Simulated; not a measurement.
**The complex V_Ca-V_C in CaC2 (C2/c) at charge 0**

Aim: the structure, spin and electronic states of V_Ca-V_C in CaC2 (C2/c) with charge 0. The model is a cell of 48 host atoms with 1 Ca and 1 C taken out.

Program: an electronic-structure code. Level of theory: plane-wave PAW DFT, LDA; relaxation and single points of a defect supercell. Results are calculated unless marked as measured.

### Step 1. Starting point

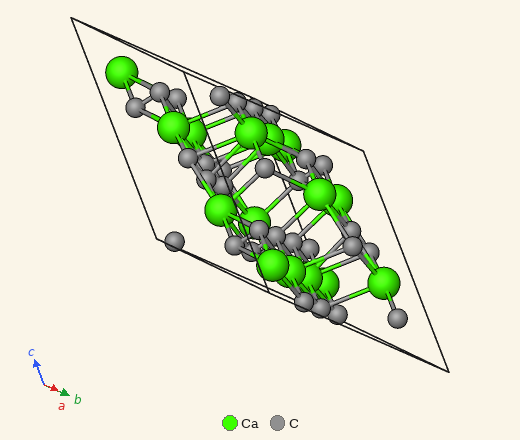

The cell as given, slightly off an axis (calcium green, carbon grey). Bonds to atoms that aren't drawn are left out.

The cell holds 46 atoms: 15 Ca and 31 C. Its edges and angles: a = 11.580 Å, b = 9.185 Å, c = 11.580 Å, α = 104.6°, β = 139.5°, γ = 92.9°. It derives from CaC2 (space group C2/c). Nearest the centre at fractional (0.626, 0.477, 0.759): C23 at 2.46 Å, C36 at 2.66 Å, C19 at 2.75 Å, C34 at 2.80 Å, C20 at 2.92 Å, Ca13 at 2.96 Å, C44 at 3.00 Å, Ca14 at 3.16 Å.

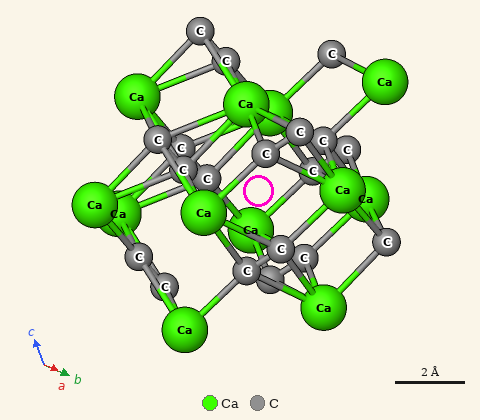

The atoms within 5 Å of the centre. A ring marks the centre wherever it is empty.

Screening for the image-charge correction: ε∞ = principal values (3.92, 4.40, 4.47), ε0 = principal values (8.51, 8.80, 9.54), computed on the host (DFPT, LDA).

The cell's shortest repeat is 8.0 Å.

### Step 2. Relaxation, LDA

The atoms start from small random displacements. Forces are taken at the zone centre alone.

A first try with fixed occupations did not converge (100 cycles in all, 18 s). This run has a Fermi–Dirac width of 0.01 eV.

q0.relax_smeared/input.yaml reads:

```yaml
crystal:
  lattice:
    - [-8.45999649, 4.00844986, 6.81622044]
    - [4.38291932, -4.00844986, 7.0059707]
    - [8.45999649, 4.00844986, -6.81622044]
  atoms:
    - { symbol: Ca, position: [0.04140004, 0.125, 0.41640004] }
    - { symbol: Ca, position: [0.04140004, 0.625, 0.91640004] }
    - { symbol: Ca, position: [0.29140004, 0.375, 0.91640004] }
    - { symbol: Ca, position: [0.29140004, 0.875, 0.41640004] }
    - { symbol: Ca, position: [0.54140004, 0.125, 0.91640004] }
    - { symbol: Ca, position: [0.54140004, 0.625, 0.41640004] }
    - { symbol: Ca, position: [0.79140004, 0.375, 0.41640004] }
    - { symbol: Ca, position: [0.79140004, 0.875, 0.91640004] }
    - { symbol: Ca, position: [0.20859996, 0.125, 0.08359996] }
    - { symbol: Ca, position: [0.20859996, 0.625, 0.58359996] }
    - { symbol: Ca, position: [0.45859996, 0.875, 0.08359996] }
    - { symbol: Ca, position: [0.70859996, 0.125, 0.58359996] }
    - { symbol: Ca, position: [0.70859996, 0.625, 0.08359996] }
    - { symbol: Ca, position: [0.95859996, 0.375, 0.08359996] }
    - { symbol: Ca, position: [0.95859996, 0.875, 0.58359996] }
    - { symbol: C, position: [0.2109243, 0.42379847, 0.07352491] }
    - { symbol: C, position: [0.2109243, 0.92379847, 0.57352491] }
    - { symbol: C, position: [0.4609243, 0.17379847, 0.07352491] }
    - { symbol: C, position: [0.4609243, 0.67379847, 0.57352491] }
    - { symbol: C, position: [0.7109243, 0.42379847, 0.57352491] }
    - { symbol: C, position: [0.7109243, 0.92379847, 0.07352491] }
    - { symbol: C, position: [0.9609243, 0.17379847, 0.57352491] }
    - { symbol: C, position: [0.9609243, 0.67379847, 0.07352491] }
    - { symbol: C, position: [0.14972644, 0.07620153, 0.28712583] }
    - { symbol: C, position: [0.14972644, 0.57620153, 0.78712583] }
    - { symbol: C, position: [0.39972644, 0.32620153, 0.78712583] }
    - { symbol: C, position: [0.39972644, 0.82620153, 0.28712583] }
    - { symbol: C, position: [0.64972644, 0.07620153, 0.78712583] }
    - { symbol: C, position: [0.64972644, 0.57620153, 0.28712583] }
    - { symbol: C, position: [0.89972644, 0.32620153, 0.28712583] }
    - { symbol: C, position: [0.89972644, 0.82620153, 0.78712583] }
    - { symbol: C, position: [0.10027356, 0.17379847, 0.21287417] }
    - { symbol: C, position: [0.10027356, 0.67379847, 0.71287417] }
    - { symbol: C, position: [0.35027356, 0.42379847, 0.71287417] }
    - { symbol: C, position: [0.35027356, 0.92379847, 0.21287417] }
    - { symbol: C, position: [0.60027356, 0.17379847, 0.71287417] }
    - { symbol: C, position: [0.60027356, 0.67379847, 0.21287417] }
    - { symbol: C, position: [0.85027356, 0.42379847, 0.21287417] }
    - { symbol: C, position: [0.85027356, 0.92379847, 0.71287417] }
    - { symbol: C, position: [0.0390757, 0.32620153, 0.92647509] }
    - { symbol: C, position: [0.0390757, 0.82620153, 0.42647509] }
    - { symbol: C, position: [0.2890757, 0.07620153, 0.92647509] }
    - { symbol: C, position: [0.2890757, 0.57620153, 0.42647509] }
    - { symbol: C, position: [0.5390757, 0.32620153, 0.42647509] }
    - { symbol: C, position: [0.5390757, 0.82620153, 0.92647509] }
    - { symbol: C, position: [0.7890757, 0.07620153, 0.42647509] }
  host:
    repeats: [1, 1, 1]
    atoms:
      - { symbol: Ca, position: [0.04140004, 0.125, 0.41640004] }
      - { symbol: Ca, position: [0.04140004, 0.625, 0.91640004] }
      # ... 46 more atoms of the perfect host
basis:
  ecutwfc: 420
  xc_grid: 2
hamiltonian:
  xc: lda
kpoints:
  mp_grid: { grid: [1, 1, 1] }
scf:
  occupations: { method: fermi_dirac, width: 0.01 }
  max_iter: 100
output:
  forces: true
  charged_corrections:
    epsilon: [[3.98, 0.0, 0.16], [0.0, 4.47, 0.0], [0.16, 0.0, 4.34]]
    static_epsilon: [[8.94, 0.0, -0.29], [0.0, 8.51, 0.0], [-0.29, 0.0, 9.4]]
    defect_position: [0.626229, 0.477424, 0.758711]
relax:
  f_tol: 0.02
  max_steps: 80
  random_displacement: { seed: 8539 }
checkpoint:
  write: "../q0.relax_smeared.run"
  compress: false
  write_wavefunctions: true
  write_every: 100000
```

Launch:

```
$ dft run input.yaml --threads 4 --pin off --max-ram 6594MiB --backend cpu --events-out ev --progress --plain --runs-dir out
```

Numbers of over 12 decimals in the logs are rounded to 6 here.

Output:

```text
[... repeated set-up lines and file paths are left out, and long positions are rounded to six places ...]
Engine: dft, aarch64-unknown-linux-gnu
Pseudopotentials: kind: paw
Pseudopotential: Ca, paw, valence charge 10, recommended cutoff 420 eV (normal), Ca.paw
Pseudopotential: C, paw, valence charge 4, recommended cutoff 420 eV (normal), C.paw
Functional definition: SPW92
  exchange = slater_x
  correlation = pw_c
Crystal: 46 atoms, lattice volume = 714.670 Å³
Basis set: ecut = 420 eV, 13973 PW (Γ), exchange–correlation on 160×128×160 points (8 copies of the dense FFT grid, shifted against one another)
Bands: 183, of which v1, the nominal top of the filled ones, is band 137 counted from 1 (136 counted from 0)
Symmetry: 1 space group operations
k-points: 1
Non-local potential: Ca, projectors of the file, l = 0: 3, l = 1: 2, l = 2: 2
Non-local potential: C, projectors of the file, l = 0: 2, l = 1: 2, l = 2: 1
PAW form: soft (Blöchl's): semilocal exchange-correlation on the pseudo side does not see the compensation charge
PAW frozen core: Ca, regenerated for the run's functional, and the local potential with it (the file was generated under x = pbe(κ = 0.804, μ = 0.219515), c = pbe(β = 0.066725))
PAW frozen core: C, regenerated for the run's functional, and the local potential with it (the file was generated under x = pbe(κ = 0.804, μ = 0.219515), c = pbe(β = 0.066725))
PAW one-centre angular grid: Ca, 110 points (default); XC on 64 Gauss nodes
PAW one-centre angular grid: C, 110 points (default); XC on 64 Gauss nodes
Initial density: superposition of atomic densities (neutral atoms: chi_scale 0, normalization atom), corrected by the library's trained network
Initial wavefunctions: pseudopotential atomic-orbital guess
Functional: x = slater, c = lda
SCF iter   1: F=—  HF=-34104.782974 eV  |F-HF|=—  |Δ(HF+E_count)|=         —  Δρ=2.40e-2  dr2=1.16e1  ethr=1.77e-3  ⟨swp⟩=6.0  Hψ=739  notcnv=0  defer=23
preconditioner: auto → LDOS  [insulator: Δε(μ)=0.066 eV  Ē_g=14.339 eV  σ=0.010 eV  W_gap=0.93  n_scr=146 (ndim 8)  ℏωp=21.7 eV  f_vac=0.015  D(μ)=13.53/eV (n_scr^D=80)  ε∞_Penn≈3.3  β→1.0]
SCF iter   2: F=—  HF=-34104.567710 eV  |F-HF|=—  |Δ(HF+E_count)|=   2.15e-1  Δρ=3.57e-2  dr2=7.98e0  ethr=1.77e-3  ⟨swp⟩=2.0  Hψ=281  notcnv=0  defer=38
SCF iter   3: F=—  HF=-34103.856862 eV  |F-HF|=—  |Δ(HF+E_count)|=   7.11e-1  Δρ=2.21e-2  dr2=3.38e0  ethr=1.77e-3  ⟨swp⟩=2.0  Hψ=275  notcnv=0  defer=38
SCF iter   4: F=—  HF=-34103.697914 eV  |F-HF|=—  |Δ(HF+E_count)|=   1.59e-1  Δρ=2.11e-2  dr2=2.35e0  ethr=1.23e-3  ⟨swp⟩=2.0  Hψ=209  notcnv=0  defer=38
SCF iter   5: F=—  HF=-34103.486619 eV  |F-HF|=—  |Δ(HF+E_count)|=   2.11e-1  Δρ=1.57e-2  dr2=3.71e0  ethr=8.57e-4  ⟨swp⟩=2.0  Hψ=281  notcnv=0  defer=38
SCF iter   6: F=—  HF=-34103.419801 eV  |F-HF|=—  |Δ(HF+E_count)|=   6.68e-2  Δρ=8.02e-3  dr2=6.98e-1  ethr=8.57e-4  ⟨swp⟩=1.0  Hψ=145  notcnv=0  defer=38
SCF iter   7: F=—  HF=-34103.439924 eV  |F-HF|=—  |Δ(HF+E_count)|=   2.01e-2  Δρ=1.39e-2  dr2=2.12e0  ethr=2.55e-4  ⟨swp⟩=1.0  Hψ=145  notcnv=0  defer=38  recentre
SCF iter   8: F=—  HF=-34103.402020 eV  |F-HF|=—  |Δ(HF+E_count)|=   3.79e-2  Δρ=6.97e-3  dr2=5.28e-1  ethr=2.55e-4  ⟨swp⟩=1.0  Hψ=145  notcnv=0  defer=38
SCF iter   9: F=—  HF=-34103.390420 eV  |F-HF|=—  |Δ(HF+E_count)|=   1.16e-2  Δρ=3.75e-3  dr2=1.13e-1  ethr=1.93e-4  ⟨swp⟩=1.0  Hψ=145  notcnv=0  defer=38
SCF iter  10: F=—  HF=-34103.404129 eV  |F-HF|=—  |Δ(HF+E_count)|=   1.37e-2  Δρ=1.22e-2  dr2=6.54e-1  ethr=4.14e-5  ⟨swp⟩=2.0  Hψ=215  notcnv=0  defer=38  recentre
SCF iter  11: F=—  HF=-34103.385246 eV  |F-HF|=—  |Δ(HF+E_count)|=   1.89e-2  Δρ=2.29e-3  dr2=3.11e-2  ethr=4.14e-5  ⟨swp⟩=2.0  Hψ=212  notcnv=0  defer=38
SCF iter  12: F=—  HF=-34103.387298 eV  |F-HF|=—  |Δ(HF+E_count)|=   2.05e-3  Δρ=4.46e-3  dr2=1.16e-1  ethr=1.14e-5  ⟨swp⟩=2.0  Hψ=215  notcnv=0  defer=38  recentre
SCF iter  13: F=—  HF=-34103.383453 eV  |F-HF|=—  |Δ(HF+E_count)|=   3.84e-3  Δρ=1.51e-3  dr2=2.02e-2  ethr=1.14e-5  ⟨swp⟩=1.0  Hψ=145  notcnv=0  defer=38
SCF iter  14: F=—  HF=-34103.383208 eV  |F-HF|=—  |Δ(HF+E_count)|=   2.45e-4  Δρ=2.49e-3  dr2=2.93e-2  ethr=7.37e-6  ⟨swp⟩=1.0  Hψ=145  notcnv=0  defer=38
SCF iter  15: F=—  HF=-34103.382576 eV  |F-HF|=—  |Δ(HF+E_count)|=   6.32e-4  Δρ=1.82e-3  dr2=1.75e-2  ethr=7.37e-6  ⟨swp⟩=1.0  Hψ=145  notcnv=0  defer=38
SCF iter  16: F=—  HF=-34103.382211 eV  |F-HF|=—  |Δ(HF+E_count)|=   3.65e-4  Δρ=7.96e-4  dr2=4.54e-3  ethr=6.38e-6  ⟨swp⟩=1.0  Hψ=145  notcnv=0  defer=38
SCF iter  17: F=—  HF=-34103.381556 eV  |F-HF|=—  |Δ(HF+E_count)|=   6.55e-4  Δρ=6.87e-4  dr2=3.50e-3  ethr=1.66e-6  ⟨swp⟩=1.0  Hψ=145  notcnv=0  defer=38
SCF iter  18: F=—  HF=-34103.381433 eV  |F-HF|=—  |Δ(HF+E_count)|=   1.23e-4  Δρ=3.60e-4  dr2=1.45e-3  ethr=1.28e-6  ⟨swp⟩=1.0  Hψ=145  notcnv=0  defer=38
SCF iter  19: F=—  HF=-34103.381399 eV  |F-HF|=—  |Δ(HF+E_count)|=   3.44e-5  Δρ=2.67e-4  dr2=9.74e-4  ethr=5.28e-7  ⟨swp⟩=2.0  Hψ=146  notcnv=0  defer=38
SCF iter  20: F=—  HF=-34103.381363 eV  |F-HF|=—  |Δ(HF+E_count)|=   3.58e-5  Δρ=3.06e-4  dr2=9.19e-4  ethr=3.55e-7  ⟨swp⟩=1.0  Hψ=145  notcnv=0  defer=38
SCF iter  21: F=—  HF=-34103.381339 eV  |F-HF|=—  |Δ(HF+E_count)|=   2.37e-5  Δρ=3.10e-4  dr2=6.41e-4  ethr=3.35e-7  ⟨swp⟩=1.0  Hψ=145  notcnv=0  defer=38
SCF iter  22: F=—  HF=-34103.381320 eV  |F-HF|=—  |Δ(HF+E_count)|=   1.88e-5  Δρ=1.50e-4  dr2=3.40e-4  ethr=2.34e-7  ⟨swp⟩=1.0  Hψ=145  notcnv=0  defer=38
SCF iter  23: F=—  HF=-34103.381315 eV  |F-HF|=—  |Δ(HF+E_count)|=   5.47e-6  Δρ=1.51e-4  dr2=2.24e-4  ethr=1.24e-7  ⟨swp⟩=1.0  Hψ=145  notcnv=0  defer=38
SCF iter  24: F=—  HF=-34103.381308 eV  |F-HF|=—  |Δ(HF+E_count)|=   6.56e-6  Δρ=8.01e-5  dr2=1.02e-4  ethr=8.18e-8  ⟨swp⟩=1.0  Hψ=145  notcnv=0  defer=38
SCF iter  25: F=—  HF=-34103.381306 eV  |F-HF|=—  |Δ(HF+E_count)|=   2.38e-6  Δρ=7.08e-5  dr2=7.81e-5  ethr=3.70e-8  ⟨swp⟩=1.0  Hψ=145  notcnv=0  defer=38
SCF iter  26: F=—  HF=-34103.381302 eV  |F-HF|=—  |Δ(HF+E_count)|=   4.36e-6  Δρ=8.20e-5  dr2=6.51e-5  ethr=2.85e-8  ⟨swp⟩=2.0  Hψ=146  notcnv=0  defer=38
SCF iter  27: F=—  HF=-34103.381300 eV  |F-HF|=—  |Δ(HF+E_count)|=   1.96e-6  Δρ=5.87e-5  dr2=4.43e-5  ethr=2.38e-8  ⟨swp⟩=1.0  Hψ=145  notcnv=0  defer=38
SCF iter  28: F=—  HF=-34103.381297 eV  |F-HF|=—  |Δ(HF+E_count)|=   2.44e-6  Δρ=6.46e-5  dr2=3.92e-5  ethr=1.62e-8  ⟨swp⟩=1.0  Hψ=145  notcnv=0  defer=38
SCF iter  29: F=—  HF=-34103.381296 eV  |F-HF|=—  |Δ(HF+E_count)|=   1.40e-6  Δρ=5.68e-5  dr2=2.27e-5  ethr=1.43e-8  ⟨swp⟩=1.0  Hψ=145  notcnv=0  defer=38
[...]
relax step   4: F+E_penalty+E_count = -34107.33078533 eV  Δ(F+E_penalty+E_count) = -4.858e-1 eV  max|allowed force component| = 1.447e0 eV/Å  Δτ_max = 0.1952 Å  (12 SCF iters, dr2 threshold 3.96e-5 eV, accepted)
relax step   5: F+E_penalty+E_count = -34108.11787214 eV  Δ(F+E_penalty+E_count) = -7.871e-1 eV  max|allowed force component| = 2.116e0 eV/Å  Δτ_max = 0.1951 Å  (7 SCF iters, dr2 threshold 1.00e-4 eV, accepted)
relax step   6: F+E_penalty+E_count = -34109.17607767 eV  Δ(F+E_penalty+E_count) = -1.058e0 eV  max|allowed force component| = 2.443e0 eV/Å  Δτ_max = 0.1923 Å  (6 SCF iters, dr2 threshold 1.00e-4 eV, accepted)
relax step   7: F+E_penalty+E_count = -34110.65244147 eV  Δ(F+E_penalty+E_count) = -1.476e0 eV  max|allowed force component| = 2.622e0 eV/Å  Δτ_max = 0.1947 Å  (6 SCF iters, dr2 threshold 1.00e-4 eV, accepted)
relax step   8: F+E_penalty+E_count = -34112.66897229 eV  Δ(F+E_penalty+E_count) = -2.017e0 eV  max|allowed force component| = 3.016e0 eV/Å  Δτ_max = 0.1951 Å  (6 SCF iters, dr2 threshold 1.00e-4 eV, accepted)
relax step   9: F+E_penalty+E_count = -34113.87581805 eV  Δ(F+E_penalty+E_count) = -1.207e0 eV  max|allowed force component| = 2.570e0 eV/Å  Δτ_max = 0.1949 Å  (6 SCF iters, dr2 threshold 1.00e-4 eV, accepted)
relax step  10: F+E_penalty+E_count = -34114.17819501 eV  Δ(F+E_penalty+E_count) = -3.024e-1 eV  max|allowed force component| = 5.633e-1 eV/Å  Δτ_max = 0.1628 Å  (6 SCF iters, dr2 threshold 1.00e-4 eV, accepted)
relax step  11: F+E_penalty+E_count = -34114.39951139 eV  Δ(F+E_penalty+E_count) = -2.213e-1 eV  max|allowed force component| = 3.778e-1 eV/Å  Δτ_max = 0.2000 Å  (7 SCF iters, dr2 threshold 1.98e-5 eV, accepted)
relax step  12: F+E_penalty+E_count = -34114.41979007 eV  Δ(F+E_penalty+E_count) = -2.028e-2 eV  max|allowed force component| = 1.890e0 eV/Å  Δτ_max = 0.1115 Å  (7 SCF iters, dr2 threshold 8.92e-6 eV, accepted)
relax step  13: F+E_penalty+E_count = -34114.51950307 eV  Δ(F+E_penalty+E_count) = -9.971e-2 eV  max|allowed force component| = 1.550e-1 eV/Å  Δτ_max = 0.1630 Å  (6 SCF iters, dr2 threshold 1.00e-4 eV, accepted)
relax step  14: F+E_penalty+E_count = -34114.50534069 eV  Δ(F+E_penalty+E_count) = +1.416e-2 eV  max|allowed force component| = 5.033e-1 eV/Å  Δτ_max = 0.0838 Å  (7 SCF iters, dr2 threshold 1.50e-6 eV, rejected (line search))
relax step  15: F+E_penalty+E_count = -34114.53819205 eV  Δ(F+E_penalty+E_count) = -1.869e-2 eV  max|allowed force component| = 1.303e-1 eV/Å  Δτ_max = 0.0402 Å  (9 SCF iters, accepted)
relax step  16: F+E_penalty+E_count = -34114.54490265 eV  Δ(F+E_penalty+E_count) = -6.711e-3 eV  max|allowed force component| = 2.742e-2 eV/Å  Δτ_max = 0.0811 Å  (7 SCF iters, dr2 threshold 1.06e-6 eV, accepted)
relax step  17: F+E_penalty+E_count = -34114.54270585 eV  Δ(F+E_penalty+E_count) = +2.197e-3 eV  max|allowed force component| = 1.059e-1 eV/Å  Δτ_max = 0.0382 Å  (8 SCF iters, rejected (line search))
relax step  18: F+E_penalty+E_count = -34114.54693208 eV  Δ(F+E_penalty+E_count) = -2.029e-3 eV  max|allowed force component| = 2.188e-2 eV/Å  Δτ_max = 0.0191 Å  (7 SCF iters, accepted)
SCF iter   1: F=—  HF=-34114.549161 eV  |F-HF|=—  |Δ(HF+E_count)|=         —  Δρ=1.15e-3  dr2=5.26e-3  ethr=1.74e-5  ⟨swp⟩=5.0  Hψ=454  notcnv=0  defer=41
SCF iter   2: F=—  HF=-34114.547941 eV  |F-HF|=—  |Δ(HF+E_count)|=   1.22e-3  Δρ=5.35e-4  dr2=1.08e-3  ethr=1.92e-6  ⟨swp⟩=2.0  Hψ=233  notcnv=0  defer=41
SCF iter   3: F=—  HF=-34114.547716 eV  |F-HF|=—  |Δ(HF+E_count)|=   2.25e-4  Δρ=1.76e-4  dr2=2.86e-4  ethr=3.92e-7  ⟨swp⟩=2.0  Hψ=217  notcnv=0  defer=41
SCF iter   4: F=—  HF=-34114.547682 eV  |F-HF|=—  |Δ(HF+E_count)|=   3.41e-5  Δρ=4.18e-5  dr2=8.13e-6  ethr=1.04e-7  ⟨swp⟩=2.0  Hψ=218  notcnv=0  defer=41
SCF iter   5: F=—  HF=-34114.547129 eV  |F-HF|=—  |Δ(HF+E_count)|=   5.53e-4  Δρ=1.17e-5  dr2=1.43e-6  ethr=2.97e-9  ⟨swp⟩=2.0  Hψ=219  notcnv=0  defer=41
SCF iter   6: F=—  HF=-34114.547128 eV  |F-HF|=—  |Δ(HF+E_count)|=   1.64e-7  Δρ=5.19e-6  dr2=2.49e-7  ethr=5.22e-10  ⟨swp⟩=2.0  Hψ=219  notcnv=0  defer=41
SCF iter   7: F=-34114.547128 eV  HF=-34114.547128 eV  |F-HF|=9.39e-10  |Δ(HF+E_count)|=   2.78e-8  Δρ=1.98e-6  dr2=2.30e-8  ethr=3.65e-11  ⟨swp⟩=4.0  Hψ=517  notcnv=0
SCF 19 converged in 7 iterations: F = -34114.547128 eV  dr2 = 2.30e-8
relax step  19: F+E_penalty+E_count = -34114.54712838 eV  Δ(F+E_penalty+E_count) = -1.963e-4 eV  max|allowed force component| = 1.352e-2 eV/Å  Δτ_max = 0.0122 Å  (7 SCF iters, accepted)
NSCF: frozen V_eff on 1 k-points
the band table was solved once a step of the walk had ended and its energy, with any forces and stress, was formed, with the checks that follow a solve (884 applications of the Hamiltonian). They found nothing against the state; [...]
SCF converged after 7 iterations
Free energy (F): -34114.547128 eV
Harris-Foulkes:  -34114.547128 eV  (|F-HF|=9.39e-10)
Internal energy: -34114.547128 eV  (E = F + TS)
E sigma→0 (E₀):  -34114.547128 eV
Fermi energy:    5.700343 eV
--- Per-component energies (eV) ---
  E_band       = -2281.893497
  E_kinetic    = 6885.822632
  E_local      = -15898.076860  (includes V_loc(G=0)·N_el)
  E_nonlocal   = 1910.936107
  E_hartree    = 5197.117020
  E_xc         = -3490.904547
  E_vxc        = -4366.885225  (∫ρ·V_xc dr)
  E_paw        = -15077.811075  (= ΣΔE_a)
  E_vpaw       = -1207.923185  (= ΣTr[D̂ρ^β])
  E_aug_tail   = 0.000174  (compensation charges beyond the density's cutoff)
  E_ewald      = -13647.825873
  E_core_change = 6.195294  (= ΣΔE_core)
  E_smearing   = -0.000000  (= −TS)
  E_closure    = 0.000000  (closes the sum)
  Σ components = -34114.547128   (vs F -34114.547128, Δ=0.00e0)
--- Forces (eV/Å), atoms counted from 1 ---
  atom   1  Ca    -0.00291027    -0.00262539    -0.00019246
  atom   2  Ca     0.00165774    -0.00105535    -0.00602644
  [... 10 atoms left out ...]
  atom  13  Ca     0.00151543    -0.00109847    -0.00089790
  atom  14  Ca    -0.00025367    -0.00264816    -0.00127137
  [... 4 atoms left out ...]
  atom  19  C     -0.00365935     0.00533090     0.00158676
  atom  20  C      0.00007215     0.00329773     0.00223271
  [... 2 atoms left out ...]
  atom  23  C      0.00080149    -0.00587937    -0.00193280
  [... 2 atoms left out ...]
  atom  26  C      0.00168438     0.00053824     0.00169882
  [... 7 atoms left out ...]
  atom  34  C     -0.00076872    -0.00002431     0.00035212
  [... 1 atom left out ...]
  atom  36  C     -0.00024263    -0.00044387     0.00167423
  [... 6 atoms left out ...]
  atom  43  C     -0.00332817     0.00286843    -0.00159250
  atom  44  C     -0.00197525    -0.00048381    -0.00052758
  [... 2 atoms left out ...]
  max |Σ_I F_I| component: 1.06e-4 eV/Å
--- Band table (eV) ---
  k-point 0: bands = ["-34.0343", "-33.9503", "-33.8186", "-33.7198", [... 175 left out ...] "11.0487", "11.0561", "11.1192", "11.1693"]
--- Relaxed structure (19 steps of the walk, 17 accepted, 0 SCFs on fresh bases) ---
  F+E_penalty+E_count = -34114.54712838 eV   max|allowed force component| = 1.352e-2 eV/Å
  atoms:
    - { symbol: Ca, position: [0.043940, 0.124485, 0.413125] }
    - { symbol: Ca, position: [0.055841, 0.634827, 0.914985] }
    [... 10 atoms left out ...]
    - { symbol: Ca, position: [0.705151, 0.612989, 0.078662] }
    - { symbol: Ca, position: [0.928822, 0.357804, 0.062696] }
    [... 4 atoms left out ...]
    - { symbol: C, position: [0.408111, 0.667929, 0.512291] }
    - { symbol: C, position: [0.730833, 0.430908, 0.587568] }
    [... 2 atoms left out ...]
    - { symbol: C, position: [1.054278, 0.660885, 0.261283] }
    [... 2 atoms left out ...]
    - { symbol: C, position: [0.381055, 0.313649, 0.775066] }
    [... 7 atoms left out ...]
    - { symbol: C, position: [0.369231, 0.434527, 0.740881] }
    [... 1 atom left out ...]
    - { symbol: C, position: [0.647128, 0.118518, 0.720078] }
    [... 6 atoms left out ...]
    - { symbol: C, position: [0.232653, 0.646309, 0.380785] }
    - { symbol: C, position: [0.559982, 0.331045, 0.434046] }
    [... 2 atoms left out ...]
```

Wall time 66 s (4 threads of Arm Neoverse V2, shared host); peak memory 0.72 GiB.

[end of part 1 of 2]

[Logs are printed without paths, hosts, clocks, repeated set-up lines and the standing remarks that a program may print on its own settings, such as how far it seeks lower states.]

[Hosts, paths, dates, database ids (printed as entryN), source tags and the programs' standing remarks are cut or masked in the printed files.]

[A defect's name tells the site on which it was built; relaxed atoms can leave that site.]

[For some hosts the program warned that the k-mesh of the response run may be too coarse for force constants and the static dielectric constant; such warnings are not shown here.]
